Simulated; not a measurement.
Single-point calculation, with input and output: Ti5Al11

- system: Ti5Al11 (P4mm, 16 atoms in the cell)
- method: DFT r2SCAN, scalar-relativistic, plane waves, PAW, no spin polarisation

The structure derives from a Materials Project entry. It belongs to a series of runs on one base structure; here: the database's cell and atoms.

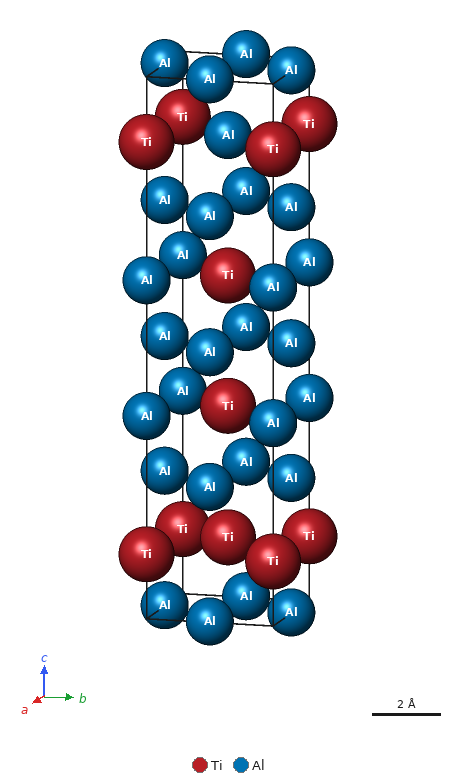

Figure 1. The input geometry (spheres-only view of the cell of the calculation, seen slightly off an axis). An atom can appear more than once, as a periodic image.

### The input
```yaml
crystal:
  lattice:
    - [3.90683164, 0.0, 0.0]
    - [0.0, 3.90683164, 0.0]
    - [0.0, 0.0, 16.40950586]
  atoms:
    - { symbol: Ti, position: [0.5, 0.5, 0.37641989] }
    - { symbol: Ti, position: [0.0, 0.0, 0.87959604] }
    - { symbol: Ti, position: [0.0, 0.0, 0.11914919] }
    - { symbol: Ti, position: [0.5, 0.5, 0.61679206] }
    - { symbol: Ti, position: [0.5, 0.5, 0.13379091] }
    - { symbol: Al, position: [0.5, 0.0, 0.00193078] }
    - { symbol: Al, position: [0.0, 0.5, 0.49844789] }
    - { symbol: Al, position: [0.5, 0.0, 0.49844789] }
    - { symbol: Al, position: [0.0, 0.5, 0.00193078] }
    - { symbol: Al, position: [0.0, 0.5, 0.25000873] }
    - { symbol: Al, position: [0.5, 0.0, 0.74939139] }
    - { symbol: Al, position: [0.5, 0.0, 0.25000873] }
    - { symbol: Al, position: [0.0, 0.5, 0.74939139] }
    - { symbol: Al, position: [0.0, 0.0, 0.62450941] }
    - { symbol: Al, position: [0.0, 0.0, 0.37426049] }
    - { symbol: Al, position: [0.5, 0.5, 0.87592541] }
basis:
  ecutwfc: 500
kpoints:
  mp_grid: { grid: [10, 10, 4] }
hamiltonian:
  xc: r2scan
scf:
  occupations: { method: gaussian, width: 0.1 }
output:
  forces: true
  stress: true
  eigenvalues: true
  populations: true
```

Hardware: 4 threads of Arm Neoverse V2, 24 GiB of memory available, shared host.

Launch command:
```bash
dft run input.yaml --threads 4 --pin off --max-ram 10240MiB --backend cpu --events-out ev --progress --plain --runs-dir out
```

### The program's output
```
Engine: dft, aarch64-unknown-linux-gnu
Pseudopotentials: kind: paw
Pseudopotential: Ti, paw, valence charge 12, recommended cutoff 500 eV (meta_gga), Ti.paw
Pseudopotential: Al, paw, valence charge 3, recommended cutoff 500 eV (meta_gga), Al.paw
Functional definition: r2SCAN
  parameter k0 = 0.174
  parameter k1 = 0.065
  parameter a1 = 4.9479
  exchange = r2scan_x(k0 = k0, k1 = k1, a1 = a1)
  correlation = r2scan_c
Crystal: 16 atoms, lattice volume = 250.464 Å³
Basis set: ecut = 500 eV, 6339 PW (Γ), exchange–correlation on 120×120×480 points (64 copies of the dense FFT grid, shifted against one another)
Bands: 63, of which v1, the nominal top of the filled ones, is band 47 counted from 1 (46 counted from 0)
Symmetry: 8 space group operations
Space group: P4mm (ITA 99), of the structure as read, at distance tolerance 6.3e-5 Å
k-points: 63 of 400 (time reversal used)
Non-local potential: Ti, projectors of the file, l = 0: 3, l = 1: 2, l = 2: 3, l = 3: 1
Non-local potential: Al, projectors of the file, l = 0: 2, l = 1: 2, l = 2: 1
PAW form: soft (Blöchl's): semilocal exchange-correlation on the pseudo side does not see the compensation charge
PAW frozen core: Ti, regenerated for the run's functional (the file was generated under x = pbe(κ = 0.804, μ = 0.2195149727645171), c = pbe(β = 0.06672455060314922))
PAW frozen core: Al, regenerated for the run's functional (the file was generated under x = pbe(κ = 0.804, μ = 0.2195149727645171), c = pbe(β = 0.06672455060314922))
PAW one-centre angular grid: Ti, 590 points (default); XC on 160 Gauss nodes
PAW one-centre angular grid: Al, 302 points (default); XC on 160 Gauss nodes
Initial density: superposition of atomic densities (neutral atoms: chi_scale 0, normalization atom), corrected by the library's trained network
Initial wavefunctions: pseudopotential atomic-orbital guess
Functional: x = r2scan, c = r2scan; τ floored in thin density (d = 2e-4 eV/Å³)
SCF iter   1: F=—  HF=-18473.493247 eV  |F-HF|=—  |Δ(HF+E_count)|=         —  Δρ=1.46e-2  dr2=3.60e0  dr2_τ=1.46e-1  ethr=1.77e-3  ⟨swp⟩=7.8  Hψ=19279  notcnv=0
preconditioner: auto → Kerker (q_TF=auto, 2.313 Å⁻¹)  [metal: Δε(μ)=0.008 eV  Ē_g=5.430 eV  σ=0.100 eV  W_gap=0.04  n_scr=60 (ndim 8)  ℏωp=17.1 eV  f_vac=0.000  D(μ)=5.17/eV (n_scr^D=30)]
SCF iter   2: F=—  HF=-18473.675533 eV  |F-HF|=—  |Δ(HF+E_count)|=   1.82e-1  Δρ=1.21e-2  dr2=7.00e-1  dr2_τ=4.65e-2  ethr=1.77e-3  ⟨swp⟩=3.1  Hψ=6466  notcnv=0  defer=480
SCF iter   3: F=—  HF=-18473.633259 eV  |F-HF|=—  |Δ(HF+E_count)|=   4.23e-2  Δρ=4.09e-3  dr2=5.92e-1  dr2_τ=3.15e-3  ethr=7.53e-4  ⟨swp⟩=2.7  Hψ=4908  notcnv=0  defer=482
SCF iter   4: F=—  HF=-18473.621935 eV  |F-HF|=—  |Δ(HF+E_count)|=   1.13e-2  Δρ=3.01e-3  dr2=2.20e-1  dr2_τ=1.22e-3  ethr=6.37e-4  ⟨swp⟩=1.8  Hψ=3810  notcnv=0  defer=487
SCF iter   5: F=—  HF=-18473.613378 eV  |F-HF|=—  |Δ(HF+E_count)|=   8.56e-3  Δρ=9.61e-4  dr2=1.48e-2  dr2_τ=3.21e-4  ethr=2.36e-4  ⟨swp⟩=1.8  Hψ=3824  notcnv=0  defer=482
SCF iter   6: F=—  HF=-18473.612696 eV  |F-HF|=—  |Δ(HF+E_count)|=   6.82e-4  Δρ=4.84e-4  dr2=3.61e-3  dr2_τ=4.10e-5  ethr=1.59e-5  ⟨swp⟩=1.3  Hψ=3883  notcnv=0  defer=482
SCF iter   7: F=—  HF=-18473.612620 eV  |F-HF|=—  |Δ(HF+E_count)|=   7.61e-5  Δρ=3.22e-4  dr2=1.62e-3  dr2_τ=2.46e-5  ethr=3.88e-6  ⟨swp⟩=1.8  Hψ=3716  notcnv=0  defer=479
SCF iter   8: F=—  HF=-18473.612578 eV  |F-HF|=—  |Δ(HF+E_count)|=   4.17e-5  Δρ=1.44e-4  dr2=1.79e-4  dr2_τ=4.71e-6  ethr=1.74e-6  ⟨swp⟩=1.4  Hψ=3521  notcnv=0  defer=479
SCF iter   9: F=—  HF=-18473.612577 eV  |F-HF|=—  |Δ(HF+E_count)|=   1.39e-6  Δρ=7.61e-5  dr2=4.53e-5  dr2_τ=9.75e-7  ethr=1.92e-7  ⟨swp⟩=2.0  Hψ=4029  notcnv=0  defer=479
SCF iter  10: F=—  HF=-18473.612538 eV  |F-HF|=—  |Δ(HF+E_count)|=   3.88e-5  Δρ=3.07e-5  dr2=1.25e-5  dr2_τ=1.62e-7  ethr=4.87e-8  ⟨swp⟩=1.3  Hψ=3750  notcnv=0  defer=477
SCF iter  11: F=—  HF=-18473.612538 eV  |F-HF|=—  |Δ(HF+E_count)|=   2.07e-7  Δρ=2.24e-5  dr2=2.61e-6  dr2_τ=1.79e-7  ethr=1.35e-8  ⟨swp⟩=2.0  Hψ=3944  notcnv=0  defer=477
SCF iter  12: F=—  HF=-18473.612538 eV  |F-HF|=—  |Δ(HF+E_count)|=   1.67e-7  Δρ=5.59e-6  dr2=2.84e-7  dr2_τ=5.05e-9  ethr=2.81e-9  ⟨swp⟩=2.0  Hψ=4123  notcnv=0  defer=477
SCF iter  13: F=—  HF=-18473.612538 eV  |F-HF|=—  |Δ(HF+E_count)|=   1.12e-8  Δρ=3.36e-6  dr2=1.26e-7  dr2_τ=2.30e-9  ethr=1.08e-10  ⟨swp⟩=11.1  Hψ=15685  notcnv=0
SCF iter  14: F=-18473.612538 eV  HF=-18473.612538 eV  |F-HF|=1.35e-8  |Δ(HF+E_count)|=   1.70e-9  Δρ=8.96e-7  dr2=1.51e-8  dr2_τ=1.34e-10  ethr=1.08e-10  ⟨swp⟩=3.0  Hψ=9569  notcnv=0
SCF 1 converged in 14 iterations: F = -18473.612538 eV  dr2 = 1.51e-8
  greatest PAW one-centre occupation: 1.001 electrons in one spin orbital (limit 2), on the Ti atom at site 4 (counted from 0), in its partial waves of l = 1
```

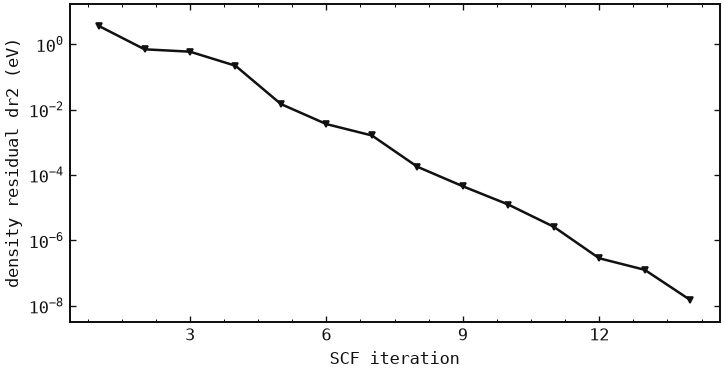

Figure 2. Convergence of the self-consistent field: density residual dr2 against the SCF iteration. The residual falls at every step.

```
SCF converged after 14 iterations
Free energy (F): -18473.612538 eV
Harris-Foulkes:  -18473.612538 eV  (|F-HF|=1.35e-8)
Internal energy: -18473.584281 eV  (E = F + TS)
E sigma→0 (E₀):  -18473.598409 eV
Entropy (-TS):   -0.028257 eV (-1.766 meV/atom)
Fermi energy:    10.438011 eV
--- Per-component energies (eV) ---
  E_band       = -848.308052
  E_kinetic    = 1633.102948
  E_local      = -6722.434250  (includes V_loc(G=0)·N_el)
  E_nonlocal   = 149.575512
  E_hartree    = 2996.991529
  E_xc         = -875.817295
  E_vxc        = -1016.061533  (∫ρ·V_xc dr)
  E_paw        = -10493.527478  (= ΣΔE_a)
  E_vpaw       = -945.472866  (= ΣTr[D̂ρ^β])
  E_aug_tail   = 0.000450  (compensation charges beyond the density's cutoff)
  E_vtau       = 58.993716  (kinetic-family band-sum trace: ∫τ·v_τ [+ j·A + Jᵃ·Aᵃ] dr)
  E_ewald      = -5159.547222
  E_core_change = -1.928474  (= ΣΔE_core)
  E_smearing   = -0.028257  (= −TS)
  E_closure    = -0.000000  (closes the sum)
  Σ components = -18473.612538   (vs F -18473.612538, Δ=0.00e0)
--- Forces (eV/Å), atoms counted from 1 ---
  atom   1  Ti     0.00000000     0.00000000     0.01210166
  atom   2  Ti     0.00000000     0.00000000    -0.03401662
  atom   3  Ti     0.00000000     0.00000000     0.07185730
  atom   4  Ti    -0.00000000     0.00000000    -0.00132482
  atom   5  Ti    -0.00000000     0.00000000    -0.05399113
  atom   6  Al    -0.00000000     0.00000000     0.02131879
  atom   7  Al     0.00000000     0.00000000    -0.00422137
  atom   8  Al    -0.00000000     0.00000000    -0.00422137
  atom   9  Al     0.00000000     0.00000000     0.02131879
  atom  10  Al     0.00000000     0.00000000     0.01454673
  atom  11  Al     0.00000000     0.00000000    -0.01513607
  atom  12  Al     0.00000000     0.00000000     0.01454673
  atom  13  Al     0.00000000     0.00000000    -0.01513607
  atom  14  Al     0.00000000     0.00000000     0.00313062
  atom  15  Al    -0.00000000     0.00000000    -0.01109641
  atom  16  Al     0.00000000     0.00000000    -0.01960548
  max |Σ_I F_I| component: 7.13e-5 eV/Å
--- Stress (GPa, compression-positive) ---
        0.075266       0.000000       0.000000
        0.000000       0.075266       0.000000
        0.000000       0.000000       0.184962
  P = ⅓ Tr σ = 0.1118 GPa (1.118 kbar)
--- Band table (eV; the first three rows and the last of 63) ---
  k-point 0: bands = ["-48.8479", "-48.6837", "-48.6223", "-48.4697", "-48.3214", "-24.1217", "-24.0800", "-24.0800", "-23.9424", "-23.9424", "-23.8998", "-23.8739", "-23.8739", "-23.8429", "-23.8318", "-23.8190", "-23.8190", "-23.7031", "-23.3190", "-23.3190", "-0.5815", "0.0144", "0.4224", "1.4440", "2.7117", "4.7161", "5.1607", "7.2797", "7.7194", "7.8498", "8.1647", "8.1880", "8.1925", "8.1925", "8.3412", "8.3412", "8.4812", "8.7889", "8.7889", "9.0263", "9.0263", "9.5246", "9.5604", "10.1464", "10.6703", "10.6703", "10.6793", "10.8305", "11.0184", "11.0781", "11.0781", "11.1180", "11.2670", "11.3100", "11.3100", "12.1199", "12.2818", "12.5737", "12.5784", "12.5784", "12.7694", "12.7694", "13.0451"]
  k-point 1: bands = ["-48.8479", "-48.6837", "-48.6223", "-48.4697", "-48.3214", "-24.1217", "-24.0800", "-24.0800", "-23.9424", "-23.9424", "-23.8998", "-23.8739", "-23.8739", "-23.8429", "-23.8318", "-23.8190", "-23.8190", "-23.7031", "-23.3190", "-23.3190", "-0.5695", "-0.0640", "0.5746", "1.2774", "2.9235", "4.2325", "5.7029", "7.2011", "7.2811", "7.8347", "8.1926", "8.1926", "8.1979", "8.3410", "8.3410", "8.4603", "8.6094", "8.7895", "8.7895", "9.0257", "9.0257", "9.5190", "9.5246", "10.0613", "10.6847", "10.6847", "10.7375", "10.8303", "11.0190", "11.0211", "11.0211", "11.1176", "11.2176", "11.3650", "11.3650", "12.0843", "12.4370", "12.5688", "12.5688", "12.6563", "12.7444", "12.7444", "12.9428"]
  k-point 2: bands = ["-48.8479", "-48.6837", "-48.6223", "-48.4697", "-48.3214", "-24.1217", "-24.0800", "-24.0800", "-23.9424", "-23.9424", "-23.8998", "-23.8739", "-23.8739", "-23.8429", "-23.8318", "-23.8190", "-23.8190", "-23.7031", "-23.3190", "-23.3190", "-0.5559", "-0.1240", "0.7831", "1.0497", "3.2119", "3.8388", "6.3297", "6.5791", "7.2825", "7.8213", "8.1927", "8.1927", "8.2348", "8.3408", "8.3408", "8.4340", "8.7900", "8.7900", "8.9174", "9.0251", "9.0251", "9.4232", "9.5246", "9.9997", "10.7019", "10.7019", "10.7555", "10.8301", "10.9734", "10.9734", "11.0195", "11.1172", "11.2010", "11.4085", "11.4085", "12.0656", "12.5565", "12.5565", "12.6530", "12.7230", "12.7230", "12.7529", "12.8629"]
  k-point 62: bands = ["-48.8460", "-48.6818", "-48.6204", "-48.3991", "-48.3887", "-24.1168", "-24.1008", "-24.1008", "-23.9632", "-23.9632", "-23.9056", "-23.9056", "-23.8950", "-23.8944", "-23.8944", "-23.8300", "-23.7724", "-23.7621", "-23.2688", "-23.2688", "3.3245", "3.9608", "4.2298", "4.4497", "4.4497", "4.8763", "4.8763", "5.0698", "5.0698", "5.3593", "5.4844", "5.4844", "5.5607", "5.9463", "6.0062", "6.2102", "7.2523", "7.2523", "7.4325", "8.1083", "8.1083", "8.4621", "8.6054", "8.6054", "8.9404", "9.1673", "9.1673", "9.8945", "10.2335", "11.3575", "11.7935", "11.9107", "12.0071", "12.0790", "12.1058", "12.2286", "12.3332", "12.4371", "12.5909", "12.6114", "12.9446", "12.9446", "13.1137"]
--- Löwdin populations: 16 sites ---
  site symbol       q [e]
     0     Ti     11.4767
     1     Ti     11.4810
     2     Ti     11.4916
     3     Ti     11.5019
     4     Ti     11.4980
     5     Al      3.2739
     6     Al      3.1236
     7     Al      3.1236
     8     Al      3.2739
     9     Al      3.2639
    10     Al      3.1131
    11     Al      3.2639
    12     Al      3.1131
    13     Al      3.0968
    14     Al      3.1259
    15     Al      3.1121
  spilling = 0.007173 (of n_electrons = 93.000000)
```

### File populations.tsv
```
# site	symbol	l	j	q
# orbitals = lowdin
# n_electrons = 93.000000
# spilling = 0.007173
0	Ti	0_3S	-	1.848451
0	Ti	0_4S	-	0.442353
0	Ti	1_3P	-	5.983958
0	Ti	2_3D	-	3.201968
1	Ti	0_3S	-	1.852883
1	Ti	0_4S	-	0.453702
1	Ti	1_3P	-	5.984573
1	Ti	2_3D	-	3.189828
2	Ti	0_3S	-	1.862883
2	Ti	0_4S	-	0.579812
2	Ti	1_3P	-	5.983723
2	Ti	2_3D	-	3.065215
3	Ti	0_3S	-	1.849770
3	Ti	0_4S	-	0.454778
3	Ti	1_3P	-	5.983807
3	Ti	2_3D	-	3.213577
4	Ti	0_3S	-	1.862232
4	Ti	0_4S	-	0.588522
4	Ti	1_3P	-	5.983340
4	Ti	2_3D	-	3.063872
5	Al	0_3S	-	0.859977
5	Al	1_3P	-	2.413957
6	Al	0_3S	-	0.819208
6	Al	1_3P	-	2.304393
7	Al	0_3S	-	0.819208
7	Al	1_3P	-	2.304393
8	Al	0_3S	-	0.859977
8	Al	1_3P	-	2.413957
9	Al	0_3S	-	0.857094
9	Al	1_3P	-	2.406760
10	Al	0_3S	-	0.801708
10	Al	1_3P	-	2.311372
11	Al	0_3S	-	0.857094
11	Al	1_3P	-	2.406760
12	Al	0_3S	-	0.801708
12	Al	1_3P	-	2.311372
13	Al	0_3S	-	0.889709
13	Al	1_3P	-	2.207047
14	Al	0_3S	-	0.860334
14	Al	1_3P	-	2.265589
15	Al	0_3S	-	0.916328
15	Al	1_3P	-	2.195758
```

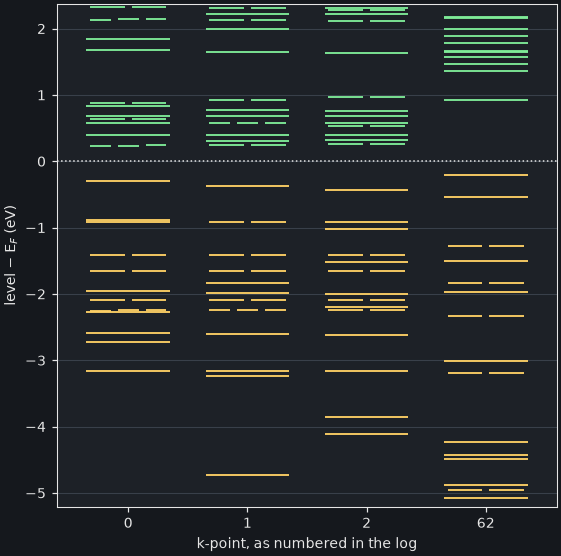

Figure 3. Kohn–Sham levels near the Fermi level (dotted) at the few k-points that the log prints; levels within 0.02 eV of each other stand side by side. The system is metallic on the full mesh.

### Key numbers

- outcome: converged
- space group (tolerance 0.01 Å): P4mm (99)
- electrons treated: 93
- free energy: −18473.6125 eV
- Fermi energy: 10.438 eV
- gap on the k-point mesh: none (metallic)
- pressure: 0.11 GPa
- largest force (length of the vector): 0.072 eV/Å
- wall time: 65 s (CPU time 4.3 min)
- peak memory: 1.5 GiB
